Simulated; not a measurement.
# BaMn2As2: which magnetic order is lowest

Does BaMn2As2 prefer parallel or opposed moments?

Method: PBEsol; plane-wave spin-polarised DFT, collinear, default PAW files, self-consistent single point.

Experimental background.

For BaMn2As2, tetragonal ThCr2Si2-type (bulk crystal), “Pressure Induced Metallization of BaMn2As2” (2011, arxiv:1110.4969) quotes earlier work: moment (local ordered moment per Mn) about 3.88 μB [literature value quoted in the introduction, from another sample].

## 1. Set-up

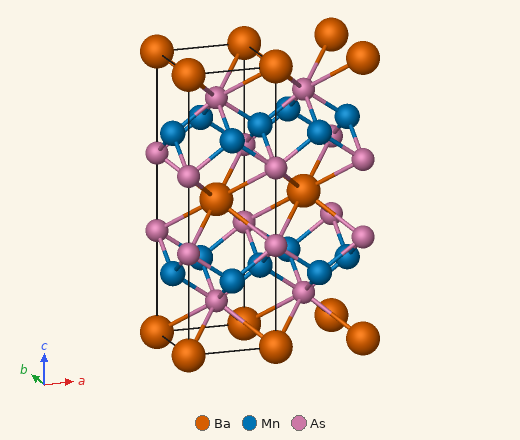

The cell as given, slightly off an axis (barium orange, manganese blue, arsenic pink). 2×1×1 cells are drawn. This picture shows the conventional cell, with its axes. Some periodic images of atoms are drawn too.

## 2. Run 1 (ferro ++)

The density is converged from the given moments; the state reached depends on that start.

All moments start parallel, the simplest order.

Contents of input.yaml:

```yaml
crystal:
  lattice:
    - [-2.1318397545, 2.1318397545, 6.6904855244]
    - [2.1318397545, -2.1318397545, 6.6904855244]
    - [2.1318397545, 2.1318397545, -6.6904855244]
  atoms:
    - { symbol: Ba, position: [0.0, 0.0, 0.0] }
    - { symbol: Mn, position: [0.75, 0.25, 0.5], spin: 3.5 }
    - { symbol: Mn, position: [0.25, 0.75, 0.5], spin: 3.5 }
    - { symbol: As, position: [0.63807672, 0.63807672, 0.0] }
    - { symbol: As, position: [0.36192328, 0.36192328, 0.0] }
magnetization:
  spin_polarized: true
kpoints:
  mp_grid: { grid: [14, 14, 14] }
hamiltonian:
  xc: pbesol
scf:
  occupations: { method: fermi_dirac, width: 0.1 }
  lower_state_search: "off"
checkpoint:
  write: ground.run
  compress: false
  write_wavefunctions: false
  write_every: 100000
output:
  write_density: true
  write_potential: true
  elf: true
  volumetric_format: npy
```

Launch:

```sh
> dft run input.yaml --threads 4 --pin off --max-ram 8192MiB --backend cpu --events-out ev --progress --plain --runs-dir out
```

Numbers of over 12 decimals in the logs are rounded to 6 here.

Output:

```text
basis.fft_grid_basis auto: the FFT boxes are laid along the combinations [[1, -1, 0], [0, 1, 0], [1, 0, 1]] of the cell's own vectors, 6.030, 7.338 and 4.264 Å long. The dense box has 45×50×30 points. Along the cell's own vectors, as sized, it would have 50×50×50, 1.85 times as many. Of the 16 symmetry operations that the crystal satisfies within crystal.symmetry.tolerance (time reversal apart; of a slab, those that  [...]
Engine: dft, aarch64-unknown-linux-gnu
Pseudopotentials: kind: paw
Pseudopotential: Ba, paw, valence charge 10, recommended cutoff 420 eV (normal), Ba.paw
Pseudopotential: Mn, paw, valence charge 15, recommended cutoff 420 eV (normal), Mn.paw
Pseudopotential: As, paw, valence charge 15, recommended cutoff 420 eV (normal), As.paw
Functional definition: PBEsol
  exchange = pbesol_x
  correlation = pbesol_c
Crystal: 5 atoms, lattice volume = 121.626 Å³
Basis set: ecut = 420 eV, 2383 PW (Γ), FFT grids on a1−a2, a2, a1+a3
Bands: 47, of which v1, the nominal top of the filled ones, is band 35 counted from 1 (34 counted from 0)
Symmetry: 16 space group operations
Space group: I4/mmm (ITA 139), of the structure as read, at distance tolerance 5.0e-5 Å
Magnetic group: BNS 139.531 (UNI 1191), of the structure as read, at distance tolerance 5.0e-5 Å
k-points: 244 of 2744
Non-local potential: Ba, projectors of the file, l = 0: 3, l = 1: 2, l = 2: 2, l = 3: 2
Non-local potential: Mn, projectors of the file, l = 0: 3, l = 1: 2, l = 2: 3, l = 3: 1
Non-local potential: As, projectors of the file, l = 0: 2, l = 1: 2, l = 2: 3, l = 3: 1
PAW form: soft (Blöchl's): semilocal exchange-correlation on the pseudo side does not see the compensation charge
PAW frozen core: Ba, regenerated for the run's functional, and the local potential with it (the file was generated under x = pbe(κ = 0.804, μ = 0.219515), c = pbe(β = 0.066725))
PAW frozen core: Mn, regenerated for the run's functional, and the local potential with it (the file was generated under x = pbe(κ = 0.804, μ = 0.219515), c = pbe(β = 0.066725))
PAW frozen core: As, regenerated for the run's functional, and the local potential with it (the file was generated under x = pbe(κ = 0.804, μ = 0.219515), c = pbe(β = 0.066725))
PAW one-centre angular grid: Ba, 194 points (default); XC on 64 Gauss nodes
PAW one-centre angular grid: Mn, 590 points (default); XC on 64 Gauss nodes
PAW one-centre angular grid: As, 590 points (default); XC on 64 Gauss nodes
Initial density: superposition of atomic densities (chi_scale 0.1, normalization cell, long waves kept (reshape's long-wave potential 0.03 eV rms))
Starting moments: Σ|m| = 7 μB on 2 of 5 sites
Initial wavefunctions: pseudopotential atomic-orbital guess
Functional: x = pbesol(κ = 0.804, μ = 0.123457), c = pbesol(β = 0.046)
SCF iter   1: F=—  HF=-23230.070395 eV  |F-HF|=—  |Δ(HF+E_count)|=         —  Δρ=4.78e-2 (↑4.47e-2 ↓4.78e-2)  dr2=1.38e1  dr2_m=5.41e-2  M=6.137 μB ∫|m|=6.698 μB  β_m=0.30  ethr=3.10e-3  ⟨swp⟩=10.2  Hψ=107889  notcnv=0  defer=65
preconditioner: auto → Kerker (q_TF=auto, 2.488 Å⁻¹)  [metal: Δε(μ)=0.000 eV  Ē_g=8.091 eV  σ=0.100 eV  W_gap=0.00  n_scr=32 (ndim 8)  ℏωp=19.0 eV  f_vac=0.000  D(μ)=5.34/eV (n_scr^D=50)]
spin=Collinear: Kerker preconditioning applied to the charge; magnetization (m = ρ↑ − ρ↓) channel mixes plain (no charge-response kernel on spin).
SCF iter   2: F=—  HF=-23228.693367 eV  |F-HF|=—  |Δ(HF+E_count)|=    1.38e0  Δρ=2.24e-2 (↑1.48e-2 ↓2.24e-2)  dr2=2.38e0  dr2_m=6.77e-2  M=7.082 μB ∫|m|=7.500 μB  β_m=0.30  ethr=3.10e-3  ⟨swp⟩=3.0  Hψ=51887  notcnv=0  defer=669
Mixer restart at iter 2: flushing history
spin-set hold released at iteration 2 (the charge has settled, or the pull on large starting moments outlasts its swing): the magnetisation degrees of freedom join the quasi-Newton model from the next iteration; the mixer history was flushed
SCF iter   3: F=—  HF=-23228.400337 eV  |F-HF|=—  |Δ(HF+E_count)|=   2.93e-1  Δρ=1.41e-2 (↑1.41e-2 ↓1.18e-2)  dr2=9.29e-1  dr2_m=7.62e-2  M=7.113 μB ∫|m|=7.535 μB  β_m=0.40  ethr=3.10e-3  ⟨swp⟩=3.1  Hψ=34482  notcnv=0  defer=487
SCF iter   4: F=—  HF=-23228.239271 eV  |F-HF|=—  |Δ(HF+E_count)|=   1.61e-1  Δρ=1.23e-2 (↑7.76e-3 ↓1.23e-2)  dr2=4.77e-1  dr2_m=6.43e-2  M=7.359 μB ∫|m|=7.761 μB  β_m=0.40  ethr=1.33e-3  ⟨swp⟩=3.1  Hψ=30515  notcnv=0  defer=485
SCF iter   5: F=—  HF=-23228.152696 eV  |F-HF|=—  |Δ(HF+E_count)|=   8.66e-2  Δρ=7.14e-3 (↑4.28e-3 ↓7.14e-3)  dr2=1.23e-1  dr2_m=2.84e-2  M=7.614 μB ∫|m|=8.001 μB  β_m=0.73  ethr=6.81e-4  ⟨swp⟩=3.6  Hψ=42207  notcnv=0  defer=500
SCF iter   6: F=—  HF=-23228.140348 eV  |F-HF|=—  |Δ(HF+E_count)|=   1.23e-2  Δρ=8.91e-4 (↑7.57e-4 ↓8.91e-4)  dr2=9.40e-3  dr2_m=3.81e-5  M=7.794 μB ∫|m|=8.170 μB  β_m=0.66  ethr=1.75e-4  ⟨swp⟩=3.2  Hψ=41589  notcnv=0  defer=523
SCF iter   7: F=—  HF=-23228.137806 eV  |F-HF|=—  |Δ(HF+E_count)|=   2.54e-3  Δρ=6.78e-4 (↑4.04e-4 ↓6.78e-4)  dr2=1.90e-3  dr2_m=1.43e-4  M=7.773 μB ∫|m|=8.153 μB  β_m=0.83  ethr=1.34e-5  ⟨swp⟩=2.0  Hψ=39057  notcnv=0  defer=520
SCF iter   8: F=—  HF=-23228.137580 eV  |F-HF|=—  |Δ(HF+E_count)|=   2.26e-4  Δρ=4.21e-4 (↑4.21e-4 ↓2.73e-4)  dr2=1.25e-3  dr2_m=1.27e-5  M=7.767 μB ∫|m|=8.147 μB  β_m=0.92  ethr=2.71e-6  ⟨swp⟩=2.4  Hψ=31604  notcnv=0  defer=520
SCF iter   9: F=—  HF=-23228.137492 eV  |F-HF|=—  |Δ(HF+E_count)|=   8.85e-5  Δρ=2.91e-4 (↑2.91e-4 ↓1.47e-4)  dr2=3.07e-4  dr2_m=6.45e-6  M=7.756 μB ∫|m|=8.138 μB  β_m=0.96  ethr=1.79e-6  ⟨swp⟩=1.1  Hψ=22565  notcnv=0  defer=520
SCF iter  10: F=—  HF=-23228.137456 eV  |F-HF|=—  |Δ(HF+E_count)|=   3.58e-5  Δρ=3.03e-5 (↑2.35e-5 ↓3.03e-5)  dr2=2.90e-6  dr2_m=5.22e-7  M=7.750 μB ∫|m|=8.132 μB  β_m=0.98  ethr=4.38e-7  ⟨swp⟩=2.0  Hψ=31291  notcnv=0  defer=516
SCF iter  11: F=—  HF=-23228.137474 eV  |F-HF|=—  |Δ(HF+E_count)|=   1.87e-5  Δρ=7.04e-6 (↑5.67e-6 ↓7.04e-6)  dr2=1.41e-7  dr2_m=2.30e-8  M=7.749 μB ∫|m|=8.131 μB  β_m=0.99  ethr=4.14e-9  ⟨swp⟩=2.0  Hψ=37552  notcnv=0  defer=516
SCF iter  12: F=-23228.137475 eV  HF=-23228.137475 eV  |F-HF|=3.57e-9  |Δ(HF+E_count)|=   5.34e-8  Δρ=2.61e-6 (↑2.61e-6 ↓2.52e-6)  dr2=1.37e-8  dr2_m=4.90e-9  M=7.748 μB ∫|m|=8.131 μB  ethr=1.43e-10  ⟨swp⟩=11.7  Hψ=93166  notcnv=0
SCF 1 converged in 12 iterations: F = -23228.137475 eV  dr2 = 1.37e-8
  greatest PAW one-centre occupation: 1.002 electrons in one spin orbital (limit 2), on the Mn atom at site 2 (counted from 0), in its partial waves of l = 1
SCF converged after 12 iterations
Magnetization: 7.7485 μB (38.8742 up, 31.1258 down)
Absolute magnetization: 8.1329 μB (∫|ρ↑−ρ↓|, with the PAW one-centre terms)
Spin contamination: 0.2445 ħ² per cell (⟨S²⟩ above its minimum at these occupations)
Per-site moments (μB) at R_I (Å): [(0.048883, 1.458589), (3.588482, 1.074693), (3.588482, 1.074693), (-0.063431, 1.074693), (-0.063431, 1.074693)]
Free energy (F): -23228.137475 eV
Harris-Foulkes:  -23228.137475 eV  (|F-HF|=3.57e-9)
Internal energy: -23227.988077 eV  (E = F + TS)
E sigma→0 (E₀):  -23228.062776 eV
Entropy (-TS):   -0.149398 eV (-29.880 meV/atom)
Fermi energy:    10.135345 eV
--- Per-component energies (eV) ---
  E_band       = -1117.347607
  E_kinetic    = 974.646748
  E_local      = -10061.374022  (includes V_loc(G=0)·N_el)
  E_nonlocal   = -777.520552
  E_hartree    = 4755.035545
  E_xc         = -544.637595
  E_vxc        = -577.261468  (∫ρ·V_xc dr)
  E_paw        = -11277.285579  (= ΣΔE_a)
  E_vpaw       = -185.909115  (= ΣTr[D̂ρ^β])
  E_aug_tail   = -0.000008  (compensation charges beyond the density's cutoff)
  E_ewald      = -6299.276205
  E_core_change = 2.423591  (= ΣΔE_core)
  E_smearing   = -0.149398  (= −TS)
  E_closure    = 0.000000  (closes the sum)
  Σ components = -23228.137475   (vs F -23228.137475, Δ=0.00e0)
--- Band table (eV; the first three rows and the last of 488) ---
  k-point 0 ↑: bands = [... 31 lower, 7.7888, 7.8234, 8.4495, 8.7799, 8.7799, 9.0204, 10.5129, 11.0821, ... 8 higher]
  k-point 1 ↑: bands = [... 31 lower, 7.8062, 7.8342, 8.4121, 8.5511, 8.7096, 9.1518, 10.2851, 10.5430, ... 8 higher]
  k-point 2 ↑: bands = [... 31 lower, 7.8116, 7.8422, 8.2713, 8.3120, 8.5258, 9.2388, 9.9633, 10.0513, ... 8 higher]
  k-point 243 ↓: bands = [... 31 lower, 9.8667, 10.1190, 11.2859, 11.6927, 11.6927, 12.0064, 12.1827, 12.5036, ... 8 higher]
```

Wall time 68 s (4 threads of Arm Neoverse V1, shared host); peak memory 1.8 GiB; 4.3 min of CPU time.

Site moment by atom:

| atom | site moment (μB) |
| --- | --- |
| Ba1 | 0.05 |
| Mn2 | 3.59 |
| Mn3 | 3.59 |
| As4 | -0.06 |
| As5 | -0.06 |

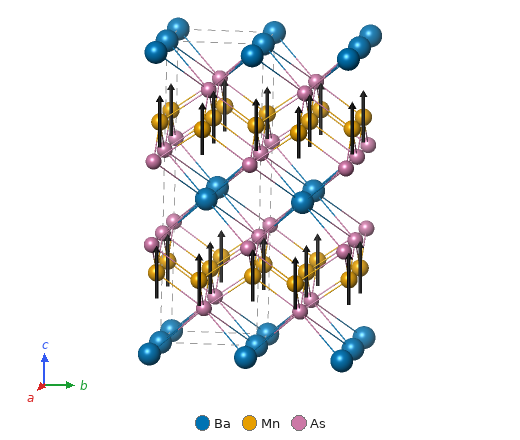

Site moment as arrows, the longest 3.59 μB. Up and down stand for the sign. Arrows give size and sign along the axis of quantisation, drawn up and down the page. 2×2×1 conventional cells are drawn. Some periodic images of atoms are drawn too.

The run ends ferromagnetic, with moments up to 3.59 μB.

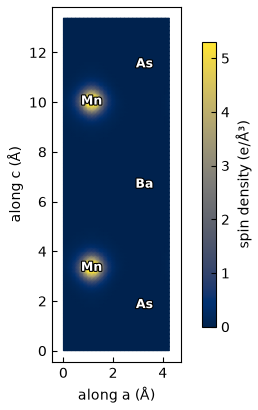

Spin density in the ac plane of the conventional cell at fractional y = 0.000, with atoms of Ba and Mn and As within 0.2 Å of it. The map starts off the cell's origin, so that atoms lie inside it.

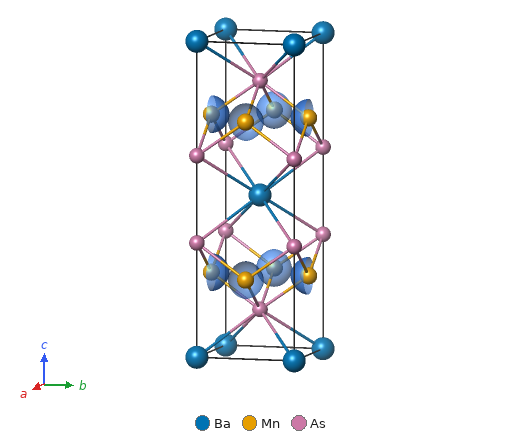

Surface of spin density = 0.42 e/Å³, which holds about 70 % of the integral of its size.

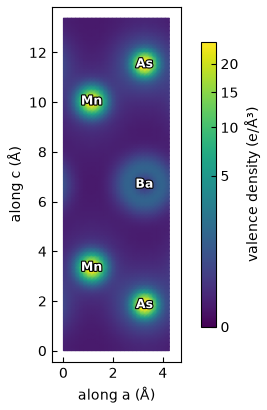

Valence density in the ac plane of the conventional cell at fractional y = 0.000, with atoms of Ba and Mn and As within 0.2 Å of it. It is the smooth field of the valence electrons, not physical close to the nuclei. The map starts off the cell's origin, so that atoms lie inside it. The colour scale is stretched toward low values.

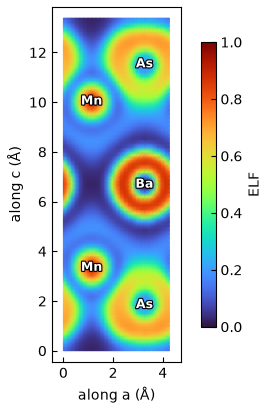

ELF in the ac plane of the conventional cell at fractional y = 0.000, with atoms of Ba and Mn and As within 0.2 Å of it. It is the smooth field of the valence electrons, not physical close to the nuclei. The map starts off the cell's origin, so that atoms lie inside it.

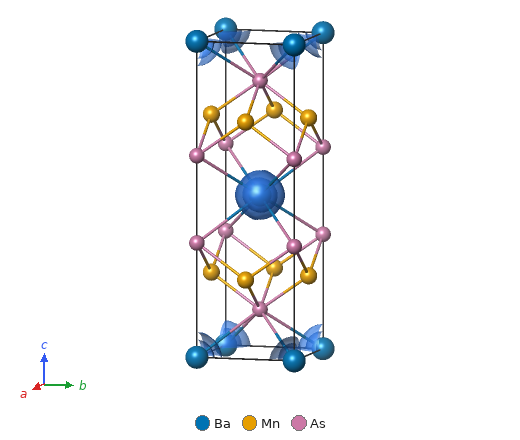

Surface of ELF = 0.81.

## 3. Start 2: antiferro +−

Opposed moments come next; the k mesh has the same density, so that energies compare.

input.yaml, the sections that differ from step 2:

```yaml
crystal:
  lattice:
    - [-2.1318397545, 2.1318397545, 6.6904855244]
    - [2.1318397545, -2.1318397545, 6.6904855244]
    - [2.1318397545, 2.1318397545, -6.6904855244]
  atoms:
    - { symbol: Ba, position: [0.0, 0.0, 0.0] }
    - { symbol: Mn, position: [0.75, 0.25, 0.5], spin: 3.5 }
    - { symbol: Mn, position: [0.25, 0.75, 0.5], spin: -3.5 }
    - { symbol: As, position: [0.63807672, 0.63807672, 0.0] }
    - { symbol: As, position: [0.36192328, 0.36192328, 0.0] }
# magnetization, kpoints, hamiltonian, scf, checkpoint: as in step 2
# output: removed
```

Output:

```text
[...]
Crystal: 5 atoms, lattice volume = 121.626 Å³
Basis set: ecut = 420 eV, 2383 PW (Γ), FFT grids on a1+a3, a2+a3, a3
Bands: 47, of which v1, the nominal top of the filled ones, is band 35 counted from 1 (34 counted from 0)
Symmetry: 8 space group operations
[...]
k-points: 244 of 2744 (time reversal used)
[...]
Starting moments: Σ|m| = 7 μB on 2 of 5 sites
Starting magnetic order: antiferromagnet; an inversion exchanges its spin sublattices: spin-degenerate at every k-point
[...]
SCF iter   1: F=—  HF=-23230.360986 eV  |F-HF|=—  |Δ(HF+E_count)|=         —  Δρ=4.25e-2 (↑4.25e-2 ↓4.25e-2)  dr2=1.16e1  dr2_m=2.78e-2  M=-0.000 μB ∫|m|=6.925 μB  β_m=0.30  ethr=3.10e-3  ⟨swp⟩=9.6  Hψ=107193  notcnv=0  defer=280
[...]
SCF iter  15: F=-23228.832617 eV  HF=-23228.832617 eV  |F-HF|=1.24e-8  |Δ(HF+E_count)|=  5.13e-10  Δρ=1.40e-6 (↑1.37e-6 ↓1.40e-6)  dr2=9.14e-9  dr2_m=4.09e-11  M=-0.000 μB ∫|m|=8.206 μB  ethr=3.46e-11  ⟨swp⟩=2.0  Hψ=66593  notcnv=0
SCF 1 converged in 15 iterations: F = -23228.832617 eV  dr2 = 9.14e-9
[...]
SCF converged after 15 iterations
an eigenvalue changed by more than its tolerance at an iteration that met the thresholds in force, so the SCF went on 1 time: the last check found none over its tolerance
Magnetization: -0.0000 μB (35.0000 up, 35.0000 down)
Absolute magnetization: 8.2113 μB (∫|ρ↑−ρ↓|, with the PAW one-centre terms)
[...]
Per-site moments (μB) at R_I (Å): [(5.480529740512033e-8, 1.458589), (3.671024, 1.074693), (-3.671025, 1.074693), (3.521332150252324e-7, 1.074693), (3.521332154741677e-7, 1.074693)]
Free energy (F): -23228.832617 eV
[...]
Internal energy: -23228.813290 eV  (E = F + TS)
E sigma→0 (E₀):  -23228.822954 eV
Entropy (-TS):   -0.019328 eV (-3.866 meV/atom)
Fermi energy:    10.190709 eV
[...]
```

Run time: 2.1 min. Hardware: 4 threads; peak memory 1.9 GiB.

Site moment by atom:

```
atom  site moment (μB)
 Ba1              0.00
 Mn2              3.67
 Mn3             -3.67
 As4              0.00
 As5              0.00
```

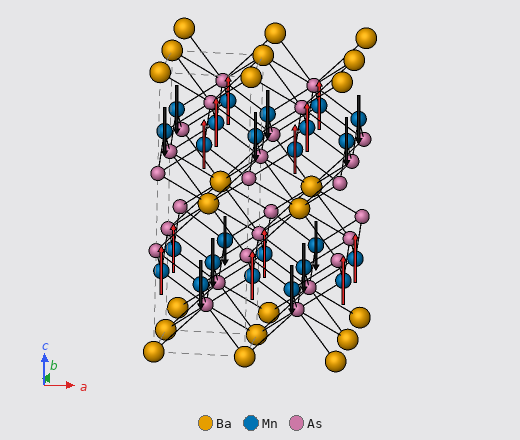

Site moment as arrows, the longest 3.67 μB. Up and down stand for the sign. Arrows give size and sign along the axis of quantisation, drawn up and down the page. The two directions have two colours. 2×2×1 conventional cells are drawn. Some periodic images of atoms are drawn too.

The run ends antiferromagnetic, with moments up to 3.67 μB, 139 meV an atom below the first run in free energy.

## 4. Order 3, typed as antiferro q=(0,1/2,0) +−+−

Wavevectors q are in fractions of the reciprocal vectors of the first cell as typed.

The cell is doubled to 10 atoms to hold this order.

input.yaml, the sections that differ from step 3:

```yaml
crystal:
  lattice:
    - [-2.1318397545, 2.1318397545, 6.6904855244]
    - [4.263679509, -4.263679509, 13.3809710488]
    - [2.1318397545, 2.1318397545, -6.6904855244]
  atoms:
    - { symbol: Ba, position: [0.0, 0.0, 0.0] }
    - { symbol: Ba, position: [0.0, 0.5, 0.0] }
    - { symbol: Mn, position: [0.75, 0.125, 0.5], spin: 3.5 }
    - { symbol: Mn, position: [0.75, 0.625, 0.5], spin: -3.5 }
    - { symbol: Mn, position: [0.25, 0.375, 0.5], spin: 3.5 }
    - { symbol: Mn, position: [0.25, 0.875, 0.5], spin: -3.5 }
    - { symbol: As, position: [0.63807672, 0.31903836, 0.0] }
    - { symbol: As, position: [0.63807672, 0.81903836, 0.0] }
    - { symbol: As, position: [0.36192328, 0.18096164, 0.0] }
    - { symbol: As, position: [0.36192328, 0.68096164, 0.0] }
kpoints:
  mp_grid: { grid: [14, 7, 14] }
# magnetization, hamiltonian, scf, checkpoint: as in step 3
```

Output:

```text
[...]
Crystal: 10 atoms, lattice volume = 243.252 Å³
Basis set: ecut = 420 eV, 4767 PW (Γ), FFT grids on a1+a3, a2+2a3, a3
Bands: 93, of which v1, the nominal top of the filled ones, is band 70 counted from 1 (69 counted from 0)
Symmetry: 4 space group operations
[...]
k-points: 372 of 1372
[...]
Starting moments: Σ|m| = 14 μB on 4 of 10 sites
[...]
Free energy (F): -46457.011998 eV
[...]
Internal energy: -46456.836183 eV  (E = F + TS)
E sigma→0 (E₀):  -46456.924090 eV
Entropy (-TS):   -0.175814 eV (-17.581 meV/atom)
Fermi energy:    10.164140 eV
[...]
[key lines of the parts left out:]
SCF converged after 15 iterations
Magnetization: 0.0000 μB (70.0000 up, 70.0000 down)
```

Run time: 3.8 min. Hardware: 4 threads; peak memory 6.7 GiB; 14 min of CPU time.

(Part 1 of 2 ends here.)

[Logs and program files are shortened in this print: banners, set-up blocks, solver, clock and traceback lines can be left out without a mark of their own.]

[Logs are printed without paths, hosts, clocks, repeated set-up lines and the standing remarks that a program may print on its own settings, such as how far it seeks lower states.]

[Hosts, paths, dates, database ids (printed as entryN), source tags and the programs' standing remarks are cut or masked in the printed files.]

[Where a cell is said to come from a database of computed structures, the database is the Materials Project.]
